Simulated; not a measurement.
## Field-gradient calculation, with input and output: Ti3Mn3O (part 1 of 3)

- system: Ti3Mn3O (Fd-3m, 28 atoms in the cell)
- method: DFT, r2SCAN, plane-wave PAW, default files, scalar-relativistic, spin-polarised

It belongs to a series of runs on one base structure; here: functional r2SCAN at the relaxed positions. Figures and captions count atoms from 1; the log counts them from 0 in places.

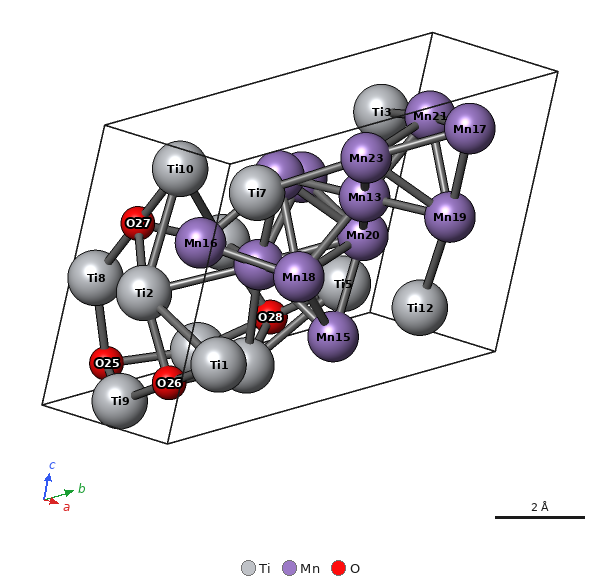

Fig. 1: The structure as given in the input (ball-and-stick view of the cell of the calculation, seen slightly off an axis; atoms are numbered from 1 in the order of the input).

Input file:
```yaml
crystal:
  lattice:
    - [0.0, 5.55, 5.55]
    - [5.55, 0.0, 5.55]
    - [5.55, 5.55, 0.0]
  atoms:
    - { symbol: Ti, position: [0.8068138095, 0.1931861905, 0.1931861905] }
    - { symbol: Ti, position: [0.4431861905, 0.0568138095, 0.4431861905] }
    - { symbol: Ti, position: [0.1931861905, 0.8068138095, 0.8068138095] }
    - { symbol: Ti, position: [0.0568138095, 0.4431861905, 0.0568138095] }
    - { symbol: Ti, position: [0.1931861905, 0.8068138095, 0.1931861905] }
    - { symbol: Ti, position: [0.4431861905, 0.4431861905, 0.0568138095] }
    - { symbol: Ti, position: [0.8068138095, 0.1931861905, 0.8068138095] }
    - { symbol: Ti, position: [0.0568138095, 0.0568138095, 0.4431861905] }
    - { symbol: Ti, position: [0.4431861905, 0.0568138095, 0.0568138095] }
    - { symbol: Ti, position: [0.1931861905, 0.1931861905, 0.8068138095] }
    - { symbol: Ti, position: [0.0568138095, 0.4431861905, 0.4431861905] }
    - { symbol: Ti, position: [0.8068138095, 0.8068138095, 0.1931861905] }
    - { symbol: Mn, position: [0.625, 0.625, 0.625], spin: 4.0 }
    - { symbol: Mn, position: [0.125, 0.625, 0.625], spin: 4.0 }
    - { symbol: Mn, position: [0.625, 0.625, 0.125], spin: 4.0 }
    - { symbol: Mn, position: [0.625, 0.125, 0.625], spin: 4.0 }
    - { symbol: Mn, position: [0.8289754569, 0.8289754569, 0.8289754569], spin: 4.0 }
    - { symbol: Mn, position: [0.7369263707, 0.4210245431, 0.4210245431], spin: 4.0 }
    - { symbol: Mn, position: [0.8289754569, 0.8289754569, 0.5130736293], spin: 4.0 }
    - { symbol: Mn, position: [0.4210245431, 0.7369263707, 0.4210245431], spin: 4.0 }
    - { symbol: Mn, position: [0.5130736293, 0.8289754569, 0.8289754569], spin: 4.0 }
    - { symbol: Mn, position: [0.4210245431, 0.4210245431, 0.4210245431], spin: 4.0 }
    - { symbol: Mn, position: [0.8289754569, 0.5130736293, 0.8289754569], spin: 4.0 }
    - { symbol: Mn, position: [0.4210245431, 0.4210245431, 0.7369263707], spin: 4.0 }
    - { symbol: O, position: [0.125, 0.125, 0.125] }
    - { symbol: O, position: [0.625, 0.125, 0.125] }
    - { symbol: O, position: [0.125, 0.125, 0.625] }
    - { symbol: O, position: [0.125, 0.625, 0.125] }
magnetization:
  spin_polarized: true
kpoints:
  mp_grid: { grid: [5, 5, 5] }
scf:
  occupations: { method: fermi_dirac, width: 0.05 }
hamiltonian:
  xc: r2scan
  pseudopotentials: { kind: paw }
output:
  forces: true
  stress: true
  populations: true
  efg:
    quadrupole_moments_barn: { Ti: 0.247, Mn: 0.33, O: -0.02558 }
    contact_densities: true
```

Machine: 2 threads of Arm Neoverse V2, 24 GiB of memory available, shared host.

Command:
```bash
dft run input.yaml --threads 2 --pin off --max-ram 5120MiB --backend cpu --events-out ev --progress --plain --runs-dir out
```

The program's output:
```
Engine: dft, aarch64-unknown-linux-gnu
Pseudopotentials: kind: paw
Pseudopotential: Ti, paw, valence charge 12, recommended cutoff 500 eV (meta_gga), Ti.paw
Pseudopotential: Mn, paw, valence charge 15, recommended cutoff 500 eV (meta_gga), Mn.paw
Pseudopotential: O, paw, valence charge 6, recommended cutoff 500 eV (meta_gga), O.paw
Functional definition: r2SCAN
  parameter k0 = 0.174
  parameter k1 = 0.065
  parameter a1 = 4.9479
  exchange = r2scan_x(k0 = k0, k1 = k1, a1 = a1)
  correlation = r2scan_c
Crystal: 28 atoms, lattice volume = 341.908 Å³
Basis set: ecut = 500 eV, 8657 PW (Γ), exchange–correlation on 240×240×240 points (64 copies of the dense FFT grid, shifted against one another)
Bands: 238, of which v1, the nominal top of the filled ones, is band 174 counted from 1 (173 counted from 0)
Symmetry: 48 space group operations
Space group: Fd-3m (ITA 227), of the structure as read, at distance tolerance 7.0e-5 Å
Magnetic group: BNS 227.128 (UNI 1630), of the structure as read, at distance tolerance 7.0e-5 Å
k-points: 10 of 125
Non-local potential: Ti, projectors of the file, l = 0: 3, l = 1: 2, l = 2: 3, l = 3: 1
Non-local potential: Mn, projectors of the file, l = 0: 3, l = 1: 2, l = 2: 3, l = 3: 1
Non-local potential: O, projectors of the file, l = 0: 2, l = 1: 2, l = 2: 1
PAW form: soft (Blöchl's): semilocal exchange-correlation on the pseudo side does not see the compensation charge
PAW frozen core: Ti, regenerated for the run's functional (the file was generated under x = pbe(κ = 0.804, μ = 0.2195149727645171), c = pbe(β = 0.06672455060314922))
PAW frozen core: Mn, regenerated for the run's functional (the file was generated under x = pbe(κ = 0.804, μ = 0.2195149727645171), c = pbe(β = 0.06672455060314922))
PAW frozen core: O, regenerated for the run's functional (the file was generated under x = pbe(κ = 0.804, μ = 0.2195149727645171), c = pbe(β = 0.06672455060314922))
PAW one-centre angular grid: Ti, 590 points (default); XC on 160 Gauss nodes
PAW one-centre angular grid: Mn, 590 points (default); XC on 160 Gauss nodes
PAW one-centre angular grid: O, 302 points (default); XC on 160 Gauss nodes
Initial density: superposition of atomic densities (chi_scale 0.1, normalization cell, long waves kept (reshape's long-wave potential 0.65 eV rms))
Starting moments: Σ|m| = 48 μB on 12 of 28 sites
Initial wavefunctions: pseudopotential atomic-orbital guess
Functional: x = r2scan, c = r2scan; τ floored in thin density (d = 2e-4 eV/Å³)
SCF iter   1: F=—  HF=-79190.367189 eV  |F-HF|=—  |Δ(HF+E_count)|=         —  Δρ=1.08e-1 (↑7.91e-2 ↓1.08e-1)  dr2=4.12e2  dr2_τ=1.04e0  dr2_m=3.56e0  M=34.673 μB ∫|m|=42.534 μB  β_m=1.00  ethr=3.10e-3  ⟨swp⟩=6.0  Hψ=16497  notcnv=0  defer=118
Mixer restart at iter 1: flushing history
preconditioner: auto → Kerker (q_TF=auto, 2.736 Å⁻¹)  [metal: Δε(μ)=0.016 eV  Ē_g=7.383 eV  σ=0.050 eV  W_gap=0.08  n_scr=112 (ndim 8)  ℏωp=25.1 eV  f_vac=0.000  D(μ)=20.85/eV (n_scr^D=180)]
spin=Collinear: Kerker preconditioning applied to the charge; magnetization (m = ρ↑ − ρ↓) channel mixes plain (no charge-response kernel on spin).
SCF iter   2: F=—  HF=-79191.115761 eV  |F-HF|=—  |Δ(HF+E_count)|=   7.49e-1  Δρ=5.53e-2 (↑4.65e-2 ↓5.53e-2)  dr2=2.05e2  dr2_τ=1.88e-1  dr2_m=7.88e-1  M=29.067 μB ∫|m|=42.739 μB  β_m=0.36  ethr=3.10e-3  ⟨swp⟩=3.0  Hψ=8761  notcnv=0  defer=667  κ⁻¹=1.0e0(r=1)
SCF iter   3: F=—  HF=-79184.730021 eV  |F-HF|=—  |Δ(HF+E_count)|=    6.39e0  Δρ=3.52e-2 (↑3.52e-2 ↓3.12e-2)  dr2=3.22e1  dr2_τ=1.93e-1  dr2_m=6.77e-1  M=18.840 μB ∫|m|=43.568 μB  β_m=0.30  ethr=3.10e-3  ⟨swp⟩=4.2  Hψ=9620  notcnv=0  defer=673  κ⁻¹=2.1e-2(r=2)
SCF iter   4: F=—  HF=-79180.719880 eV  |F-HF|=—  |Δ(HF+E_count)|=    4.01e0  Δρ=2.69e-2 (↑2.69e-2 ↓2.48e-2)  dr2=7.83e0  dr2_τ=9.55e-2  dr2_m=5.48e-1  M=14.462 μB ∫|m|=42.867 μB  β_m=0.64  ethr=3.10e-3  ⟨swp⟩=3.8  Hψ=7621  notcnv=0  defer=669  κ⁻¹=9.2e-3(r=3)
SCF iter   5: F=—  HF=-79185.034060 eV  |F-HF|=—  |Δ(HF+E_count)|=    4.31e0  Δρ=1.95e-2 (↑1.95e-2 ↓9.65e-3)  dr2=2.09e0  dr2_τ=1.60e-2  dr2_m=3.11e-1  M=11.873 μB ∫|m|=40.213 μB  β_m=1.00  ethr=2.25e-3  ⟨swp⟩=3.4  Hψ=8593  notcnv=0  defer=673  κ⁻¹=2.8e-3(r=4)
SCF iter   6: F=—  HF=-79187.309859 eV  |F-HF|=—  |Δ(HF+E_count)|=    2.28e0  Δρ=1.23e-2 (↑1.23e-2 ↓5.28e-3)  dr2=9.95e-1  dr2_τ=7.38e-3  dr2_m=7.11e-2  M=12.942 μB ∫|m|=38.640 μB  β_m=1.00  ethr=6.02e-4  ⟨swp⟩=3.9  Hψ=7269  notcnv=0  defer=656  κ⁻¹=1.3e-3(r=5)
SCF iter   7: F=—  HF=-79190.367558 eV  |F-HF|=—  |Δ(HF+E_count)|=         —  Δρ=3.20e-2 (↑3.20e-2 ↓2.81e-2)  dr2=4.30e-1  dr2_τ=4.54e-2  dr2_m=2.74e0  M=9.774 μB ∫|m|=32.399 μB  β_m=1.00  ethr=2.86e-4  ⟨swp⟩=3.9  Hψ=7101  notcnv=0  defer=667
Mixer restart at iter 7: flushing history
SCF iter   8: F=—  HF=-79189.552695 eV  |F-HF|=—  |Δ(HF+E_count)|=   8.15e-1  Δρ=1.13e-2 (↑1.13e-2 ↓6.18e-3)  dr2=5.49e-1  dr2_τ=5.26e-3  dr2_m=1.77e-1  M=9.678 μB ∫|m|=31.133 μB  β_m=1.00  ethr=1.44e-5  ⟨swp⟩=4.0  Hψ=10644  notcnv=0  defer=670
SCF iter   9: F=—  HF=-79189.565878 eV  |F-HF|=—  |Δ(HF+E_count)|=   1.32e-2  Δρ=4.99e-3 (↑4.99e-3 ↓3.50e-3)  dr2=1.08e-1  dr2_τ=1.51e-3  dr2_m=4.25e-2  M=9.712 μB ∫|m|=30.484 μB  β_m=1.00  ethr=1.44e-5  ⟨swp⟩=2.8  Hψ=9424  notcnv=0  defer=686  κ⁻¹=1.0e0(r=1)
SCF iter  10: F=—  HF=-79189.584507 eV  |F-HF|=—  |Δ(HF+E_count)|=         —  Δρ=3.01e-3 (↑3.01e-3 ↓2.81e-3)  dr2=2.19e-2  dr2_τ=6.11e-4  dr2_m=2.16e-2  M=9.712 μB ∫|m|=29.547 μB  β_m=1.00  ethr=1.44e-5  ⟨swp⟩=3.0  Hψ=8796  notcnv=0  defer=686
Mixer restart at iter 10: flushing history
SCF iter  11: F=—  HF=-79189.595941 eV  |F-HF|=—  |Δ(HF+E_count)|=   1.14e-2  Δρ=2.39e-3 (↑2.39e-3 ↓2.20e-3)  dr2=1.53e-2  dr2_τ=3.19e-4  dr2_m=1.32e-2  M=9.670 μB ∫|m|=29.201 μB  β_m=1.00  ethr=6.29e-6  ⟨swp⟩=2.3  Hψ=6546  notcnv=0  defer=691  κ⁻¹=1.0e0(r=1)
SCF iter  12: F=—  HF=-79189.722440 eV  |F-HF|=—  |Δ(HF+E_count)|=         —  Δρ=5.71e-3 (↑5.71e-3 ↓5.05e-3)  dr2=4.60e-3  dr2_τ=1.27e-3  dr2_m=8.95e-2  M=9.214 μB ∫|m|=27.827 μB  β_m=1.00  ethr=4.39e-6  ⟨swp⟩=2.9  Hψ=9026  notcnv=0  defer=687
Mixer restart at iter 12: flushing history
SCF iter  13: F=—  HF=-79189.686235 eV  |F-HF|=—  |Δ(HF+E_count)|=   3.62e-2  Δρ=1.59e-3 (↑1.34e-3 ↓1.59e-3)  dr2=1.14e-2  dr2_τ=1.01e-4  dr2_m=4.10e-3  M=9.375 μB ∫|m|=27.944 μB  β_m=1.00  ethr=1.44e-5  ⟨swp⟩=2.4  Hψ=8827  notcnv=0  defer=691
SCF iter  14: F=—  HF=-79189.685279 eV  |F-HF|=—  |Δ(HF+E_count)|=   9.56e-4  Δρ=6.58e-4 (↑4.04e-4 ↓6.58e-4)  dr2=1.41e-3  dr2_τ=3.52e-5  dr2_m=6.78e-4  M=9.384 μB ∫|m|=27.966 μB  β_m=1.00  ethr=3.26e-6  ⟨swp⟩=2.0  Hψ=7125  notcnv=0  defer=694  κ⁻¹=1.0e0(r=1)
SCF iter  15: F=—  HF=-79189.685255 eV  |F-HF|=—  |Δ(HF+E_count)|=   2.34e-5  Δρ=3.89e-4 (↑3.89e-4 ↓3.68e-4)  dr2=3.45e-4  dr2_τ=7.06e-6  dr2_m=3.89e-4  M=9.378 μB ∫|m|=27.969 μB  β_m=1.00  ethr=4.06e-7  ⟨swp⟩=2.0  Hψ=7066  notcnv=0  defer=696  κ⁻¹=1.7e-2(r=2)
SCF iter  16: F=—  HF=-79189.685615 eV  |F-HF|=—  |Δ(HF+E_count)|=   3.59e-4  Δρ=3.24e-4 (↑3.24e-4 ↓2.87e-4)  dr2=2.10e-4  dr2_τ=4.57e-6  dr2_m=2.55e-4  M=9.370 μB ∫|m|=27.958 μB  β_m=1.00  ethr=9.90e-8  ⟨swp⟩=2.0  Hψ=7132  notcnv=0  defer=696  κ⁻¹=3.3e-3(r=3)
SCF iter  17: F=—  HF=-79189.686791 eV  |F-HF|=—  |Δ(HF+E_count)|=   1.18e-3  Δρ=2.10e-4 (↑2.10e-4 ↓1.45e-4)  dr2=8.16e-5  dr2_τ=1.31e-6  dr2_m=8.68e-5  M=9.354 μB ∫|m|=27.914 μB  β_m=1.00  ethr=6.03e-8  ⟨swp⟩=2.8  Hψ=8881  notcnv=0  defer=696  κ⁻¹=7.5e-4(r=4)
SCF iter  18: F=—  HF=-79189.687341 eV  |F-HF|=—  |Δ(HF+E_count)|=   5.50e-4  Δρ=1.25e-4 (↑1.25e-4 ↓6.94e-5)  dr2=6.68e-5  dr2_τ=4.09e-7  dr2_m=2.36e-5  M=9.346 μB ∫|m|=27.873 μB  β_m=1.00  ethr=2.35e-8  ⟨swp⟩=3.0  Hψ=9037  notcnv=0  defer=695  κ⁻¹=1.5e-4(r=5)
SCF iter  19: F=—  HF=-79189.687537 eV  |F-HF|=—  |Δ(HF+E_count)|=   1.95e-4  Δρ=8.30e-5 (↑7.32e-5 ↓8.30e-5)  dr2=1.06e-5  dr2_τ=2.86e-7  dr2_m=1.68e-5  M=9.344 μB ∫|m|=27.867 μB  β_m=1.00  ethr=1.92e-8  ⟨swp⟩=2.5  Hψ=8340  notcnv=0  defer=695  κ⁻¹=4.9e-5(r=6)
SCF iter  20: F=—  HF=-79189.687676 eV  |F-HF|=—  |Δ(HF+E_count)|=   1.39e-4  Δρ=5.15e-5 (↑3.48e-5 ↓5.15e-5)  dr2=1.07e-5  dr2_τ=1.19e-7  dr2_m=2.71e-6  M=9.336 μB ∫|m|=27.853 μB  β_m=1.00  ethr=3.05e-9  ⟨swp⟩=3.0  Hψ=11759  notcnv=0  defer=696  κ⁻¹=3.4e-5(r=7)
SCF iter  21: F=—  HF=-79189.687670 eV  |F-HF|=—  |Δ(HF+E_count)|=   6.04e-6  Δρ=3.83e-5 (↑1.58e-5 ↓3.83e-5)  dr2=3.86e-6  dr2_τ=5.58e-8  dr2_m=1.69e-6  M=9.335 μB ∫|m|=27.851 μB  β_m=1.00  ethr=3.05e-9  ⟨swp⟩=2.0  Hψ=8272  notcnv=0  defer=692  κ⁻¹=2.0e-5(r=8)
SCF iter  22: F=—  HF=-79189.687676 eV  |F-HF|=—  |Δ(HF+E_count)|=   5.90e-6  Δρ=2.37e-5 (↑1.30e-5 ↓2.37e-5)  dr2=1.06e-6  dr2_τ=1.90e-8  dr2_m=9.43e-7  M=9.334 μB ∫|m|=27.843 μB  β_m=1.00  ethr=1.11e-9  ⟨swp⟩=2.0  Hψ=8278  notcnv=0  defer=692  κ⁻¹=6.4e-5(r=8)
SCF iter  23: F=—  HF=-79189.687680 eV  |F-HF|=—  |Δ(HF+E_count)|=   4.29e-6  Δρ=7.28e-6 (↑7.28e-6 ↓6.06e-6)  dr2=2.22e-7  dr2_τ=3.40e-9  dr2_m=7.64e-8  M=9.332 μB ∫|m|=27.834 μB  β_m=1.00  ethr=3.04e-10  ⟨swp⟩=3.0  Hψ=9167  notcnv=0  defer=692  κ⁻¹=6.9e-5(r=8)
SCF iter  24: F=—  HF=-79189.687682 eV  |F-HF|=—  |Δ(HF+E_count)|=   1.70e-6  Δρ=5.20e-6 (↑4.34e-6 ↓5.20e-6)  dr2=8.56e-8  dr2_τ=1.66e-9  dr2_m=4.91e-8  M=9.332 μB ∫|m|=27.834 μB  β_m=1.00  ethr=6.38e-11  ⟨swp⟩=3.0  Hψ=8372  notcnv=0  defer=692  κ⁻¹=4.0e-5(r=8)
SCF iter  25: F=—  HF=-79189.687682 eV  |F-HF|=—  |Δ(HF+E_count)|=   3.04e-7  Δρ=1.28e-6 (↑1.28e-6 ↓1.26e-6)  dr2=1.30e-8  dr2_τ=2.27e-10  dr2_m=3.75e-10  M=9.331 μB ∫|m|=27.832 μB  β_m=1.00  ethr=2.46e-11  ⟨swp⟩=3.0  Hψ=9429  notcnv=0  defer=692  κ⁻¹=5.8e-5(r=8)
SCF iter  26: F=—  HF=-79189.687682 eV  |F-HF|=—  |Δ(HF+E_count)|=   9.07e-9  Δρ=1.17e-6 (↑1.17e-6 ↓9.11e-7)  dr2=5.14e-9  dr2_τ=1.26e-10  dr2_m=1.73e-9  M=9.331 μB ∫|m|=27.832 μB  β_m=1.00  ethr=3.73e-12  ⟨swp⟩=2.0  Hψ=8255  notcnv=0  defer=692  κ⁻¹=1.2e-5(r=8)
SCF iter  27: F=-79189.687682 eV  HF=-79189.687682 eV  |F-HF|=5.79e-8  |Δ(HF+E_count)|=   7.42e-8  Δρ=3.50e-6 (↑3.50e-6 ↓3.43e-6)  dr2=2.45e-8  dr2_τ=8.03e-10  dr2_m=3.29e-8  M=9.330 μB ∫|m|=27.831 μB  ethr=1.48e-12  ⟨swp⟩=8.8  Hψ=22480  notcnv=0
SCF 1 converged in 27 iterations: F = -79189.687682 eV  dr2 = 2.45e-8
  greatest PAW one-centre occupation: 1.002 electrons in one spin orbital (limit 2), on the Ti atom at site 11 (counted from 0), in its partial waves of l = 1
```

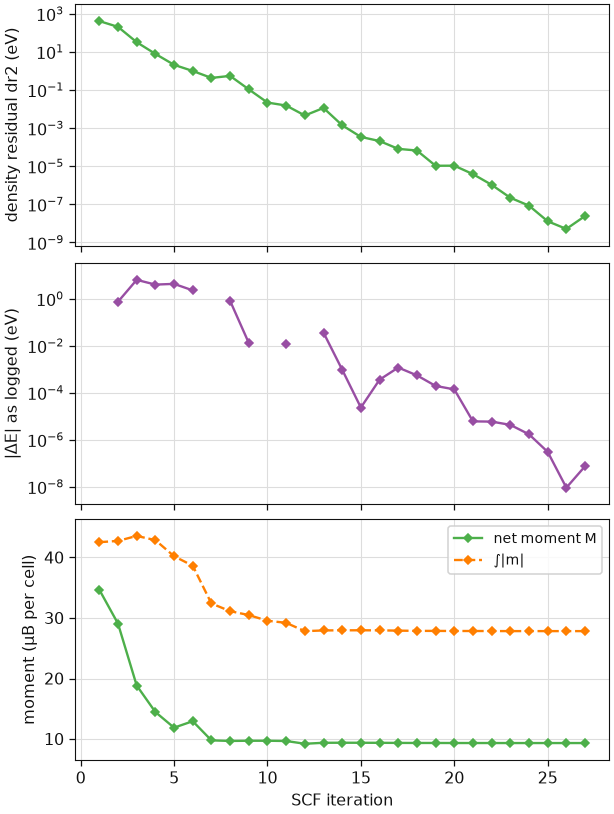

Fig. 2: Convergence of the self-consistent field: density residual dr2, size of the energy change and magnetic moment against the SCF iteration. The residual falls unevenly and jumps up by a factor of two or more 2 times on the way down. The net moment goes from 34.7 to 9.3 μB per cell.

```
this state was not tested for a lower state beside it, because the mixer in use, unlike msr1, does not test its closes by its own steps (another_mixer; see scf.mixing.algorithm and scf.lower_state_search)
SCF converged after 27 iterations
Magnetization: 9.3305 μB (178.6652 up, 169.3348 down)
Absolute magnetization: 28.1789 μB (∫|ρ↑−ρ↓|, with the PAW one-centre terms)
Spin contamination: 5.9551 ħ² per cell (⟨S²⟩ above its minimum at these occupations)
```

Run time: the run behind this (28 atoms in its input) took 8.1 min of wall time on 2 threads of Arm Neoverse V2. The machine was shared with other jobs. The program was a development build.
